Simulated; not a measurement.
# Structure of BaZnPF

BaZnPF in the tetragonal space group P4/nmm, a = 4.171 Å and c = 9.529 Å. This is the relaxed structure, by PBE.

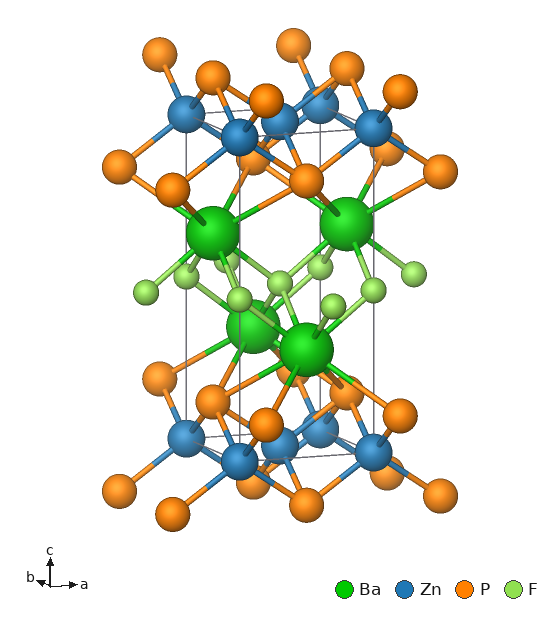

The frame is the conventional cell. Atoms beyond the cell are drawn where they complete the neighbours of those inside.

**By how many F or P atoms is Ba surrounded, and in which shape?** Four F and four P, at the corners of a distorted square antiprism, four at 2.64 Å and four at 3.42 Å.

**How many P atoms surround each Zn, and how are they arranged?** Four P, at the corners of a tetrahedron, 2.52 Å away.

**And seen from F: to which atoms is it bound?** To four Ba.

Run time: 16 s on 8 threads of Arm Neoverse V2, shared host (cell relaxation, PBE, BaZnPF, 8 atoms, k-mesh 7×7×3, cutoff 420 eV).
